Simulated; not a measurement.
# C3H11NZr: single points with varied inputs

Aim: run C3H11NZr under a spread of inputs, and see what each costs and gives.

Program: an electronic-structure code, Gaussian basis. Level of theory: the settings change from run to run. These are calculated values, not measurements.

1 further run of the same task is left out (for a known fault of the program). Runs told in other sessions of the task aren't counted.

### 1 The relaxed structure

The geometry comes from an earlier relaxation with PBE0-D4 in a triple-zeta def2 set; it is a stationary point, not always the lowest conformer. Zr takes a core potential in def2 sets; no spin-orbit term is included.

SMILES `[CH3][Zr]([CH3])([CH3])[NH2]`, 16 atoms, charge 0, spin multiplicity 1.

Atoms are counted from 1 here; the program's logs count them from 0.

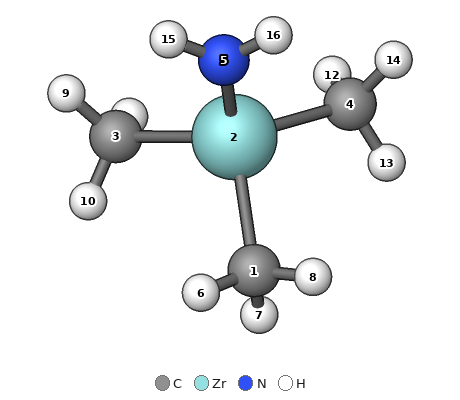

The geometry (carbon grey, zirconium light teal, nitrogen blue, hydrogen white); atoms are numbered from 1 in the order of the file.

Coordinates:

```xyz
16
C3H11NZr
C    -0.3647    1.0162   -1.8069
Zr   -0.1122    0.0442    0.1834
C     1.9431    0.5043    0.8960
C    -0.4137   -2.1356   -0.1426
N    -1.5305    0.8019    1.4159
H    -0.2598    2.1059   -1.7530
H     0.3976    0.6439   -2.5047
H    -1.3459    0.8051   -2.2482
H     1.9495    1.0586    1.8424
H     2.4714    1.1169    0.1534
H     2.5314   -0.4101    1.0463
H     0.3751   -2.7219    0.3466
H    -0.3712   -2.3612   -1.2166
H    -1.3766   -2.5017    0.2317
H    -1.4049    1.5523    2.0830
H    -2.4886    0.4812    1.4732
```

### 2 rPW86-PBE/cc-pVTZ-DK

This run has charge +1, multiplicity 2, a point charge of 1.00 e beside it, rVV10 dispersion.

Input file in.yaml:

```yaml
crystal:
  periodic: [false, false, false]
  atoms:
    - {symbol: C, position_ang: [-0.364731, 1.016159, -1.806921]}
    - {symbol: Zr, position_ang: [-0.112211, 0.044154, 0.183430]}
    - {symbol: C, position_ang: [1.943104, 0.504289, 0.896032]}
    - {symbol: C, position_ang: [-0.413679, -2.135621, -0.142605]}
    - {symbol: N, position_ang: [-1.530518, 0.801851, 1.415936]}
    - {symbol: H, position_ang: [-0.259758, 2.105879, -1.753048]}
    - {symbol: H, position_ang: [0.397640, 0.643924, -2.504735]}
    - {symbol: H, position_ang: [-1.345890, 0.805098, -2.248180]}
    - {symbol: H, position_ang: [1.949550, 1.058617, 1.842406]}
    - {symbol: H, position_ang: [2.471366, 1.116945, 0.153395]}
    - {symbol: H, position_ang: [2.531385, -0.410095, 1.046296]}
    - {symbol: H, position_ang: [0.375064, -2.721896, 0.346640]}
    - {symbol: H, position_ang: [-0.371233, -2.361156, -1.216616]}
    - {symbol: H, position_ang: [-1.376609, -2.501691, 0.231741]}
    - {symbol: H, position_ang: [-1.404863, 1.552309, 2.083023]}
    - {symbol: H, position_ang: [-2.488617, 0.481234, 1.473205]}
basis:
  gaussian: {orbitals: cc-pVTZ-DK, point_charges: [{charge: 1.00, position_ang: [5.103, 0.912, 0.737]}]}
total_charge: 1
magnetization: {spin_polarized: true, initial_magnetization: 1}
hamiltonian: {xc: {name: rPW86-PBE}, dispersion: rvv10}
output: {forces: true}
```

Run with:

```sh
$ dft run in.yaml --threads 4 --pin off --events-out ev --progress --plain --max-ram 11315MiB
```

What it wrote, shortened:

```text
Functional definition: rPW86-PBE+rVV10
  name "rPW86-PBE+rVV10"
  cite "Murray, Lee & Langreth, J. Chem. Theory Comput. 5, 2754 (2009) doi:10.1021/ct900365q"
  cite "Perdew, Burke & Ernzerhof, Phys. Rev. Lett. 77, 3865 (1996) doi:10.1103/PhysRevLett.77.3865"
  cite "Vydrov & Van Voorhis, J. Chem. Phys. 133, 244103 (2010) doi:10.1063/1.3521275"
  cite "Sabatini, Gorni & de Gironcoli, Phys. Rev. B 87, 041108(R) (2013) doi:10.1103/PhysRevB.87.041108"
  parent "pbe"
[...]
1873 factors; their error is unknown
[...]
mean field -102725.88238528 eV, -3775.1065475550 hartree, gradient 5.9e-5 eV, S^2 0.756334; 5 other end points of the search recorded, 0 dependent functions left out
[...]
reference -102725.88256026 eV, -3775.1065539856 hartree; 38, 37 occupied and 313, 314 virtual orbitals, 1873 factors
Total energy: -102725.88256026 eV, -3775.1065539856 hartree
Relativity: scalar
Atom 0 at    -0.364731     1.016159    -1.806921 Å, force     0.312426     0.596446    -1.331113 eV/Å
Atom 1 at    -0.112211     0.044154     0.183430 Å, force    -0.563463    -0.111849    -0.401159 eV/Å
Atom 2 at     1.943104     0.504289     0.896032 Å, force     0.721713     0.065599     0.144373 eV/Å
Atom 3 at    -0.413679    -2.135621    -0.142605 Å, force     0.202702    -1.120439    -0.017125 eV/Å
Atom 4 at    -1.530518     0.801851     1.415936 Å, force     0.327341    -0.101938     0.130536 eV/Å
Atom 5 at    -0.259758     2.105879    -1.753048 Å, force     0.073504     0.109382     0.431799 eV/Å
Atom 6 at     0.397640     0.643924    -2.504735 Å, force     0.150364    -0.203190     0.146969 eV/Å
Atom 7 at    -1.345890     0.805098    -2.248180 Å, force    -0.283406    -0.326947     0.365690 eV/Å
Atom 8 at     1.949550     1.058617     1.842406 Å, force    -0.139142     0.049905     0.117870 eV/Å
Atom 9 at     2.471366     1.116945     0.153395 Å, force    -0.121522     0.215789    -0.313737 eV/Å
Atom 10 at     2.531385    -0.410095     1.046296 Å, force    -0.116610    -0.316712     0.056595 eV/Å
Atom 11 at     0.375064    -2.721896     0.346640 Å, force     0.166599     0.154558     0.130870 eV/Å
Atom 12 at    -0.371233    -2.361156    -1.216616 Å, force     0.076894     0.332239    -0.203307 eV/Å
Atom 13 at    -1.376609    -2.501691     0.231741 Å, force    -0.225075     0.354259     0.216749 eV/Å
Atom 14 at    -1.404863     1.552309     2.083023 Å, force     0.024757     0.380967     0.428351 eV/Å
Atom 15 at    -2.488617     0.481234     1.473205 Å, force    -0.602295    -0.096368     0.021982 eV/Å
Dipole moment:    -1.082620    -0.069474    -0.070442 e Å
```

It took 86 s on 4 threads of AMD EPYC 7R43, shared host; peak memory 2 GiB.

Largest force 1.492 eV/Å, ⟨S²⟩ 0.756.

### 3 wB97M-V/def2-SVP

This run has charge +1, multiplicity 2, atoms shaken by 0.03 Å.

Input file in.yaml:

```yaml
crystal:
  periodic: [false, false, false]
  atoms:
    - {symbol: C, position_ang: [-0.344708, 1.007626, -1.841851]}
    - {symbol: Zr, position_ang: [-0.091325, 0.034952, 0.214989]}
    - {symbol: C, position_ang: [1.983151, 0.470717, 0.940127]}
    - {symbol: C, position_ang: [-0.450023, -2.117612, -0.157232]}
    - {symbol: N, position_ang: [-1.495018, 0.863343, 1.365411]}
    - {symbol: H, position_ang: [-0.289433, 2.105998, -1.743990]}
    - {symbol: H, position_ang: [0.386324, 0.668787, -2.505431]}
    - {symbol: H, position_ang: [-1.392650, 0.814228, -2.240111]}
    - {symbol: H, position_ang: [1.943504, 1.058630, 1.890413]}
    - {symbol: H, position_ang: [2.481279, 1.124069, 0.154757]}
    - {symbol: H, position_ang: [2.493711, -0.384545, 1.043380]}
    - {symbol: H, position_ang: [0.351502, -2.757301, 0.341274]}
    - {symbol: H, position_ang: [-0.340062, -2.381205, -1.221077]}
    - {symbol: H, position_ang: [-1.403229, -2.533338, 0.236699]}
    - {symbol: H, position_ang: [-1.370716, 1.552357, 2.016400]}
    - {symbol: H, position_ang: [-2.496420, 0.548041, 1.482486]}
basis:
  gaussian: {orbitals: def2-SVP}
total_charge: 1
magnetization: {spin_polarized: true, initial_magnetization: 1}
hamiltonian: {xc: {name: wB97M-V}}
output: {forces: true}
```

Same command.

What it wrote:

```text
Functional definition: wB97M-V
  name "wB97M-V"
  cite "Mardirossian & Head-Gordon, J. Chem. Phys. 144, 214110 (2016) doi:10.1063/1.4952647"
  cite "Becke, J. Chem. Phys. 107, 8554 (1997) doi:10.1063/1.475007"
  cite "Vydrov & Van Voorhis, J. Chem. Phys. 133, 244103 (2010) doi:10.1063/1.3521275"
  # Of w^i u^j: cxij and so on, Table III.
  parameter omega = 0.3/bohr
  parameter cx = 0.15
  parameter cx01 = 1.007
  parameter cx10 = 0.259
  parameter css00 = 0.443
  parameter css04 = -1.437
  parameter css10 = -4.535
  parameter css20 = -3.390
  parameter css43 = 4.278
  parameter cos00 = 1.000
  parameter cos10 = 1.358
  parameter cos20 = 2.924
  parameter cos21 = -8.812
  parameter cos60 = -1.390
  parameter cos61 = 9.142
  parameter b = 6.0
  parameter c = 0.01
  gx(w, u) = 1 - cx + cx01*u + cx10*w
  gss(w, u) = css00 + css04*u^4 + css10*w + css20*w^2 + css43*w^4*u^3
  gos(w, u) = cos00 + cos10*w + (cos20 + cos21*u)*w^2 + (cos60 + cos61*u)*w^6
  exchange = spin_sum(e_x_unif_sr(omega)*gx(b97_w, b97_u_x)) + cx*exact_x_sr(omega) + exact_x_lr(omega)
  correlation = spin_sum(e_c_pw_mod_same_spin*gss(b97_w, b97_u_same))
      + integral(e_c_pw_mod_opposite_spin*gos(b97_w_opposite, b97_u_opposite)) + vv10(b, c)
1484 factors; integrals over basis functions are off by at most 1.3e-3 eV
428 factors; integrals over basis functions are off by at most 7.9e-6 eV
mean field evaluation 1: about -6026.6456 eV, gradient 5.9e1 eV
mean field evaluation 2: about -6021.1378 eV, gradient 6.9e1 eV
mean field evaluation 4: about -6042.7303 eV, gradient 2.6e0 eV
mean field evaluation 8: about -6042.9232 eV, gradient 4.1e-1 eV
mean field evaluation 16: about -6042.9536 eV, gradient 8.9e-2 eV
mean field evaluation 32: about -6042.9593 eV, gradient 4.5e-3 eV
mean field evaluation 64: about -6042.9593 eV, gradient 6.3e-6 eV
mean field -6042.95926936 eV, -222.0746570839 hartree, gradient 7.5e-7 eV, S^2 0.759237; 6 other end points of the search recorded, 0 dependent functions left out
the calculation of the forces begins
reference -6042.95937405 eV, -222.0746609315 hartree; 24, 23 occupied and 118, 119 virtual orbitals, 1484 factors
Total energy: -6042.95937405 eV, -222.0746609315 hartree
Atom 0 at    -0.344708     1.007626    -1.841851 Å, force    -3.106026     2.130588    -1.852975 eV/Å
Atom 1 at    -0.091325     0.034952     0.214989 Å, force    -0.076975    -0.493184     1.063508 eV/Å
Atom 2 at     1.983151     0.470717     0.940127 Å, force    -2.311181     4.433510    -0.784412 eV/Å
Atom 3 at    -0.450023    -2.117612    -0.157232 Å, force     0.768300    -0.312017     0.903810 eV/Å
Atom 4 at    -1.495018     0.863343     1.365411 Å, force    -1.470245    -3.254278    -2.270720 eV/Å
Atom 5 at    -0.289433     2.105998    -1.743990 Å, force     0.324945    -0.036816     0.894915 eV/Å
Atom 6 at     0.386324     0.668787    -2.505431 Å, force     1.836757    -1.260211    -1.014928 eV/Å
Atom 7 at    -1.392650     0.814228    -2.240111 Å, force     0.852384    -0.489038     0.871143 eV/Å
Atom 8 at     1.943504     1.058630     1.890413 Å, force     0.029729    -0.354420    -0.382843 eV/Å
Atom 9 at     2.481279     1.124069     0.154757 Å, force    -0.429957    -0.546218     0.583623 eV/Å
Atom 10 at     2.493711    -0.384545     1.043380 Å, force     2.388532    -3.781980     0.583712 eV/Å
Atom 11 at     0.351502    -2.757301     0.341274 Å, force    -0.529120     0.711135    -0.250200 eV/Å
Atom 12 at    -0.340062    -2.381205    -1.221077 Å, force    -0.230062     0.062019    -0.228314 eV/Å
Atom 13 at    -1.403229    -2.533338     0.236699 Å, force     0.113630     0.231541    -0.280974 eV/Å
Atom 14 at    -1.370716     1.552357     2.016400 Å, force     0.619871     2.767197     2.436190 eV/Å
Atom 15 at    -2.496420     0.548041     1.482486 Å, force     1.219418     0.192172    -0.271535 eV/Å
Dipole moment:    -0.195809     0.475747    -0.397575 e Å
```

Run time: 55 s. Hardware: 4 threads of AMD EPYC 7R43, shared host; peak memory 0.9 GiB.

Largest force 5.061 eV/Å, ⟨S²⟩ 0.759.

### 4 wPBEh/def2-mTZVPP

Set apart from the defaults: high accuracy.

Input file in.yaml:

```yaml
crystal:
  periodic: [false, false, false]
  atoms:
    - {symbol: C, position_ang: [-0.364731, 1.016159, -1.806921]}
    - {symbol: Zr, position_ang: [-0.112211, 0.044154, 0.183430]}
    - {symbol: C, position_ang: [1.943104, 0.504289, 0.896032]}
    - {symbol: C, position_ang: [-0.413679, -2.135621, -0.142605]}
    - {symbol: N, position_ang: [-1.530518, 0.801851, 1.415936]}
    - {symbol: H, position_ang: [-0.259758, 2.105879, -1.753048]}
    - {symbol: H, position_ang: [0.397640, 0.643924, -2.504735]}
    - {symbol: H, position_ang: [-1.345890, 0.805098, -2.248180]}
    - {symbol: H, position_ang: [1.949550, 1.058617, 1.842406]}
    - {symbol: H, position_ang: [2.471366, 1.116945, 0.153395]}
    - {symbol: H, position_ang: [2.531385, -0.410095, 1.046296]}
    - {symbol: H, position_ang: [0.375064, -2.721896, 0.346640]}
    - {symbol: H, position_ang: [-0.371233, -2.361156, -1.216616]}
    - {symbol: H, position_ang: [-1.376609, -2.501691, 0.231741]}
    - {symbol: H, position_ang: [-1.404863, 1.552309, 2.083023]}
    - {symbol: H, position_ang: [-2.488617, 0.481234, 1.473205]}
basis:
  gaussian: {orbitals: def2-mTZVPP}
hamiltonian: {xc: {name: wPBEh}}
accuracy: high
output: {forces: true}
```

Same command.

What it wrote, shortened:

```text
Functional definition: wPBEh
  name "wPBEh"
  cite "Heyd, Scuseria & Ernzerhof, J. Chem. Phys. 118, 8207 (2003) doi:10.1063/1.1564060"
  cite "Krukau, Vydrov, Izmaylov & Scuseria, J. Chem. Phys. 125, 224106 (2006) doi:10.1063/1.2404663"
  cite "Heyd & Scuseria, J. Chem. Phys. 120, 7274 (2004) doi:10.1063/1.1668634"
  cite "Ernzerhof & Perdew, J. Chem. Phys. 109, 3313 (1998) doi:10.1063/1.476928"
  cite "Perdew, Burke & Ernzerhof, Phys. Rev. Lett. 77, 3865 (1996) doi:10.1103/PhysRevLett.77.3865"
  parent pbe
[...]
3861 factors; integrals over basis functions are off by at most 6.8e-8 eV
147 factors; integrals over basis functions are off by at most 1.1e-9 eV
[...]
mean field -6057.60496218 eV, -222.6128763678 hartree, gradient 4.4e-8 eV, S^2 0.000000; 0 other end points of the search recorded, 0 dependent functions left out
[...]
Atom 6 at     0.397640     0.643924    -2.504735 Å, force     0.006285     0.003157    -0.022797 eV/Å
Atom 7 at    -1.345890     0.805098    -2.248180 Å, force    -0.011360     0.007973    -0.016852 eV/Å
Atom 8 at     1.949550     1.058617     1.842406 Å, force     0.013579     0.008236     0.013972 eV/Å
Atom 9 at     2.471366     1.116945     0.153395 Å, force     0.022132     0.011130    -0.001533 eV/Å
Atom 10 at     2.531385    -0.410095     1.046296 Å, force     0.020213    -0.008059     0.008447 eV/Å
Atom 11 at     0.375064    -2.721896     0.346640 Å, force     0.008061    -0.021228     0.003073 eV/Å
Atom 12 at    -0.371233    -2.361156    -1.216616 Å, force    -0.005288    -0.019770    -0.014291 eV/Å
Atom 13 at    -1.376609    -2.501691     0.231741 Å, force    -0.009626    -0.017859     0.002872 eV/Å
Atom 14 at    -1.404863     1.552309     2.083023 Å, force     0.007945     0.011583     0.012168 eV/Å
Atom 15 at    -2.488617     0.481234     1.473205 Å, force    -0.014029    -0.010577     0.000954 eV/Å
Dipole moment:    -0.155546     0.069165     0.221300 e Å
```

Wall time 13 s (4 threads of AMD EPYC 7R43, shared host); peak memory 1 GiB.

Largest force 0.257 eV/Å, dipole 1.34 D.

### 5 revPBE/ANO-RCC-VTZP

Set apart from the defaults: high accuracy.

in.yaml, as its differences from that of step 4:

```diff
@@ -20,4 +20,4 @@
 basis:
-  gaussian: {orbitals: def2-mTZVPP}
-hamiltonian: {xc: {name: wPBEh}}
+  gaussian: {orbitals: ANO-RCC-VTZP}
+hamiltonian: {xc: {name: revPBE}}
 accuracy: high
```

The command is unchanged.

What it wrote, shortened:

```text
Functional definition: revPBE
  name "revPBE"
  cite "Zhang & Yang, Phys. Rev. Lett. 80, 890 (1998) doi:10.1103/PhysRevLett.80.890"
  cite "Perdew, Burke & Ernzerhof, Phys. Rev. Lett. 77, 3865 (1996) doi:10.1103/PhysRevLett.77.3865"
[...]
6623 factors; integrals over basis functions are off by at most 4.5e-9 eV
[...]
mean field -102695.74494527 eV, -3773.9990170627 hartree, gradient 5.3e-8 eV, S^2 0.000000; 0 other end points of the search recorded, 0 dependent functions left out
[...]
reference -102695.74495644 eV, -3773.9990174731 hartree; 38, 38 occupied and 304, 304 virtual orbitals, 6623 factors
Total energy: -102695.74495644 eV, -3773.9990174731 hartree
Relativity: scalar
Atom 0 at    -0.364731     1.016159    -1.806921 Å, force    -0.029976     0.021353     0.002162 eV/Å
Atom 1 at    -0.112211     0.044154     0.183430 Å, force     0.142434    -0.091402    -0.023862 eV/Å
[...]
Atom 6 at     0.397640     0.643924    -2.504735 Å, force     0.160974    -0.077901    -0.146842 eV/Å
Atom 7 at    -1.345890     0.805098    -2.248180 Å, force    -0.206377    -0.032908    -0.105169 eV/Å
Atom 8 at     1.949550     1.058617     1.842406 Å, force     0.012014     0.120662     0.199901 eV/Å
Atom 9 at     2.471366     1.116945     0.153395 Å, force     0.118209     0.130544    -0.146074 eV/Å
Atom 10 at     2.531385    -0.410095     1.046296 Å, force     0.128642    -0.189214     0.034194 eV/Å
Atom 11 at     0.375064    -2.721896     0.346640 Å, force     0.164058    -0.127761     0.100182 eV/Å
Atom 12 at    -0.371233    -2.361156    -1.216616 Å, force     0.004309    -0.056906    -0.221672 eV/Å
Atom 13 at    -1.376609    -2.501691     0.231741 Å, force    -0.203199    -0.089970     0.072613 eV/Å
Atom 14 at    -1.404863     1.552309     2.083023 Å, force     0.021972     0.276761     0.254591 eV/Å
Atom 15 at    -2.488617     0.481234     1.473205 Å, force    -0.357959    -0.100802     0.040413 eV/Å
Dipole moment:    -0.150146     0.066459     0.215528 e Å
```

Run time: 7.8 min. Hardware: 4 threads of AMD EPYC 7R43, shared host; peak memory 5.3 GiB.

Largest force 0.377 eV/Å, dipole 1.30 D.

### 6 revPBE0/ANO-RCC-VTZP

Options: a grid of angular degree 23, D3(BJ) dispersion, the search for lower states set to light.

in.yaml, as its differences from that of step 5:

```diff
@@ -20,5 +20,5 @@
 basis:
-  gaussian: {orbitals: ANO-RCC-VTZP}
-hamiltonian: {xc: {name: revPBE}}
-accuracy: high
+  gaussian: {orbitals: ANO-RCC-VTZP, final_grid: {core_spheres: 8, valence_spheres: 7, degree: 23}}
+hamiltonian: {xc: {name: revPBE0}, dispersion: d3bj}
+scf: {lower_state_search: light}
 output: {forces: true}
```

Launched as before.

What it wrote, shortened:

```text
Functional definition: revPBE0
  name "revPBE0"
  cite "Zhang & Yang, Phys. Rev. Lett. 80, 890 (1998) doi:10.1103/PhysRevLett.80.890"
  cite "Adamo & Barone, J. Chem. Phys. 110, 6158 (1999) doi:10.1063/1.478522"
  cite "Perdew, Burke & Ernzerhof, Phys. Rev. Lett. 77, 3865 (1996) doi:10.1103/PhysRevLett.77.3865"
[...]
2274 factors; their error is unknown
[...]
mean field -102695.38264871 eV, -3773.9857029097 hartree, gradient 5.3e-5 eV, S^2 0.000000; 0 other end points of the search recorded, 0 dependent functions left out
[...]
reference -102695.38272680 eV, -3773.9857057795 hartree; 38, 38 occupied and 304, 304 virtual orbitals, 2274 factors
Total energy: -102696.05429229 eV, -3774.0103853560 hartree
Relativity: scalar
Atom 0 at    -0.364731     1.016159    -1.806921 Å, force    -0.008136     0.026058    -0.041164 eV/Å
[...]
Atom 6 at     0.397640     0.643924    -2.504735 Å, force    -0.007362     0.002661     0.008401 eV/Å
Atom 7 at    -1.345890     0.805098    -2.248180 Å, force     0.009647     0.000891     0.004794 eV/Å
Atom 8 at     1.949550     1.058617     1.842406 Å, force    -0.001186    -0.002102    -0.009356 eV/Å
Atom 9 at     2.471366     1.116945     0.153395 Å, force    -0.004641    -0.007800     0.007851 eV/Å
Atom 10 at     2.531385    -0.410095     1.046296 Å, force    -0.004573     0.010286    -0.001559 eV/Å
Atom 11 at     0.375064    -2.721896     0.346640 Å, force    -0.005778     0.005414    -0.008363 eV/Å
Atom 12 at    -0.371233    -2.361156    -1.216616 Å, force    -0.002363    -0.001107     0.011364 eV/Å
Atom 13 at    -1.376609    -2.501691     0.231741 Å, force     0.008659     0.005079    -0.004671 eV/Å
Atom 14 at    -1.404863     1.552309     2.083023 Å, force    -0.018492    -0.017209    -0.010359 eV/Å
Atom 15 at    -2.488617     0.481234     1.473205 Å, force     0.016572     0.019978     0.011534 eV/Å
Dipole moment:    -0.143331     0.062343     0.212398 e Å
```

Wall time 22 s (4 threads of AMD EPYC 7R43, shared host); peak memory 2.2 GiB.

Largest force 0.049 eV/Å, dipole 1.27 D.

### 7 BHLYP/ANO-RCC-VTZP

This run has a point charge of 1.00 e beside it, D4 dispersion.

in.yaml, as its differences from that of step 6:

```diff
@@ -20,5 +20,3 @@
 basis:
-  gaussian: {orbitals: ANO-RCC-VTZP, final_grid: {core_spheres: 8, valence_spheres: 7, degree: 23}}
-hamiltonian: {xc: {name: revPBE0}, dispersion: d3bj}
-scf: {lower_state_search: light}
-output: {forces: true}
+  gaussian: {orbitals: ANO-RCC-VTZP, point_charges: [{charge: 1.00, position_ang: [7.157, 0.922, 0.967]}]}
+hamiltonian: {xc: {name: BHLYP}, dispersion: d4}
```

The command is unchanged.

What it wrote:

```text
Functional definition: BHLYP
  name "BHLYP"
  cite "Becke, J. Chem. Phys. 98, 1372 (1993) doi:10.1063/1.464304"
  cite "Becke, Phys. Rev. A 38, 3098 (1988) doi:10.1103/PhysRevA.38.3098"
  cite "Lee, Yang & Parr, Phys. Rev. B 37, 785 (1988) doi:10.1103/PhysRevB.37.785"
  parameter a = 0.5
  exchange = (1 - a)*b88_x + a*exact_x
  correlation = lyp_c
2506 factors; their error is unknown
mean field evaluation 1: about -102679.6035 eV, gradient 9.4e1 eV
mean field evaluation 2: about -102672.4215 eV, gradient 1.1e2 eV
mean field evaluation 4: about -102698.0228 eV, gradient 3.8e0 eV
mean field evaluation 8: about -102698.0582 eV, gradient 6.7e-2 eV
mean field evaluation 16: about -102698.2306 eV, gradient 9.3e-5 eV
mean field -102698.23055952 eV, -3774.0903617016 hartree, gradient 2.5e-5 eV, S^2 0.000000; 0 other end points of the search recorded, 0 dependent functions left out
reference -102698.23082884 eV, -3774.0903715989 hartree; 38, 38 occupied and 304, 304 virtual orbitals, 2506 factors
Total energy: -102698.64090611 eV, -3774.1054416604 hartree
Relativity: scalar
```

It took 14 s on 4 threads of AMD EPYC 7R43, shared host; peak memory 1.4 GiB.

(Part 1 of 2 ends here.)
